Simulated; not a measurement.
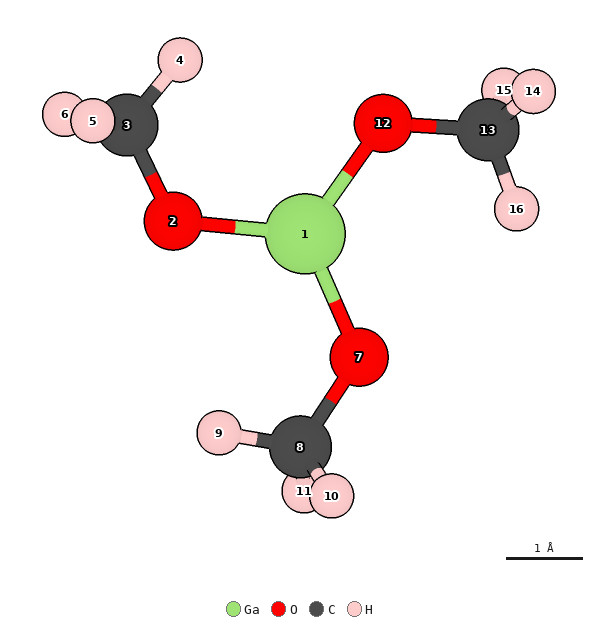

The structure (ball-and-stick view, seen at a tilt; atoms are numbered from 1 in the order of the input). Sticks mark near contacts. Bond lengths as drawn: C–H 1.11 Å, C–O 1.42 Å and Ga–O 1.79 Å.

# C$_{3}$H$_{9}$GaO$_{3}$: single-point calculation

- system: C$_{3}$H$_{9}$GaO$_{3}$ (Ga(OMe)3)
- method: RKS r2SCAN-D4/def2-TZVP

The geometry comes from this level: PBE-D4/def2-SVP.

### The input
```yaml
crystal:
  periodic: [false, false, false]
  atoms:
    - {symbol: Ga, position_ang: [0.000220, -0.000562, 0.000679]}
    - {symbol: O, position_ang: [1.419762, 0.417174, -1.008071]}
    - {symbol: C, position_ang: [2.599402, -0.370514, -1.009542]}
    - {symbol: H, position_ang: [2.554027, -1.251450, -0.330488]}
    - {symbol: H, position_ang: [3.471134, 0.249859, -0.700428]}
    - {symbol: H, position_ang: [2.804853, -0.746565, -2.037546]}
    - {symbol: O, position_ang: [-1.462800, 1.031444, -0.042441]}
    - {symbol: C, position_ang: [-1.540680, 2.190819, -0.856009]}
    - {symbol: H, position_ang: [-0.625803, 2.378556, -1.461793]}
    - {symbol: H, position_ang: [-1.716901, 3.089880, -0.222686]}
    - {symbol: H, position_ang: [-2.399822, 2.104106, -1.559318]}
    - {symbol: O, position_ang: [0.044336, -1.447409, 1.055205]}
    - {symbol: C, position_ang: [-1.058842, -1.820273, 1.865247]}
    - {symbol: H, position_ang: [-0.740503, -1.887186, 2.930262]}
    - {symbol: H, position_ang: [-1.432142, -2.825648, 1.564376]}
    - {symbol: H, position_ang: [-1.916241, -1.112242, 1.812573]}
basis:
  gaussian: {orbitals: def2-TZVP, initial_orbitals: start.molden}
hamiltonian: {xc: r2scan, dispersion: d4}
scf: {omitted_lower_state_checks: [starts]}
output: {orbitals: {seedname: orbitals}}
```

Machine: 4 threads of Arm Neoverse V2, 23 GiB of memory available, shared host.

Launched with:
```bash
dft run in.yaml --threads 4 --pin off --events-out ev --progress --plain --max-ram 8704MiB
```

### What the program printed
```
Functional definition: r2SCAN
  name "r2SCAN"
  cite "Furness, Kaplan, Ning, Perdew & Sun, J. Phys. Chem. Lett. 11, 8208 (2020) doi:10.1021/acs.jpclett.0c02405"
  cite "Furness, Kaplan, Ning, Perdew & Sun, J. Phys. Chem. Lett. 11, 9248 (2020) doi:10.1021/acs.jpclett.0c03077"
  parent r2scan
  parameter k0 = 0.174
  parameter k1 = 0.065
  parameter a1 = 4.9479
  exchange = r2scan_x(k0 = k0, k1 = k1, a1 = a1)
  correlation = r2scan_c
these checks for a lower state are left out or cut short: starts
1757 factors; their error is unknown
mean field evaluation 1: about -61776.5958 eV, gradient 7.7e0 eV
mean field evaluation 2: about -61776.6611 eV, gradient 8.1e-2 eV
mean field evaluation 4: about -61776.6119 eV, gradient 4.6e-4 eV
mean field -61776.61187057 eV, -2270.2486125519 hartree, gradient 9.5e-6 eV, S^2 0.000000; 0 other end points of the search recorded, 0 dependent functions left out
reference -61776.61188709 eV, -2270.2486131592 hartree; 41, 41 occupied and 247, 247 virtual orbitals, 1757 factors
Total energy: -61776.69641932 eV, -2270.2517196611 hartree
Checks for a lower state left out: starts
```

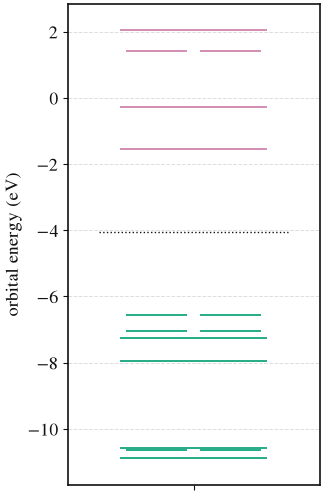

Orbital energies near the frontier; the dotted line parts filled from empty levels, and levels within 0.02 eV of each other stand side by side. Highest filled −6.58 eV, lowest empty −1.55 eV, 5.03 eV apart.

### Key numbers

```json
{"quantity": "outcome", "value": "converged"}
{"quantity": "total energy", "value": "−61776.6964 eV"}
{"quantity": "mean-field energy", "value": "−61776.6119 eV"}
{"quantity": "dispersion energy", "value": "−0.0845 eV"}
{"quantity": "SCF solution under orbital rotations", "value": "stable"}
{"quantity": "HOMO", "value": "−6.58 eV"}
{"quantity": "LUMO", "value": "−1.55 eV"}
{"quantity": "wall time", "value": "7.5 s (CPU time 28 s)"}
{"quantity": "peak memory", "value": "0.48 GiB"}
```
